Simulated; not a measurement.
# Neighbours in CrPbO₃, shell by shell

CrPbO₃ in the tetragonal space group P4/mmm, a = 3.876 Å and c = 3.793 Å. This is the relaxed structure, by PBE with D3(BJ) dispersion.

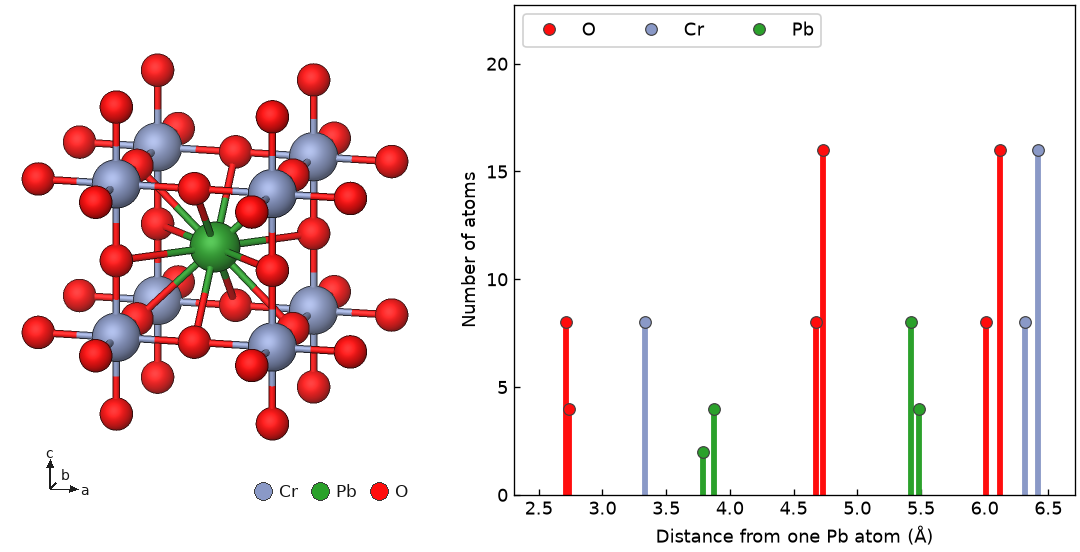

Counting outward from one Pb, the atoms come in shells: 8 O at 2.71 Å, 4 O at 2.74 Å, 8 Cr at 3.33 Å and 2 Pb at 3.79 Å. A pair distribution function has its peaks at these distances, each broadened by the atoms' motion. The nearest other Pb atoms lie 3.79 Å away, 1.40 times as far as the first shell.

```
distance (Å)  element  atoms
       2.712        O      8
       2.741        O      4
       3.333       Cr      8
       3.793       Pb      2
       3.876       Pb      4
       4.679        O      8
       4.730        O     16
       5.423       Pb      8
       5.482       Pb      4
       6.010        O      8
       6.122        O     16
       6.315       Cr      8
       6.415       Cr     16
```

The structure is taken as given: this run doesn't tell whether it is the form that the compound takes at room conditions.

Run time: 3.5 min on 4 threads of Arm Neoverse V1, shared host (cell relaxation, PBE+D3(BJ), spin-polarised, CrPbO3, 10 atoms, k-mesh 8×8×8, cutoff 420 eV).
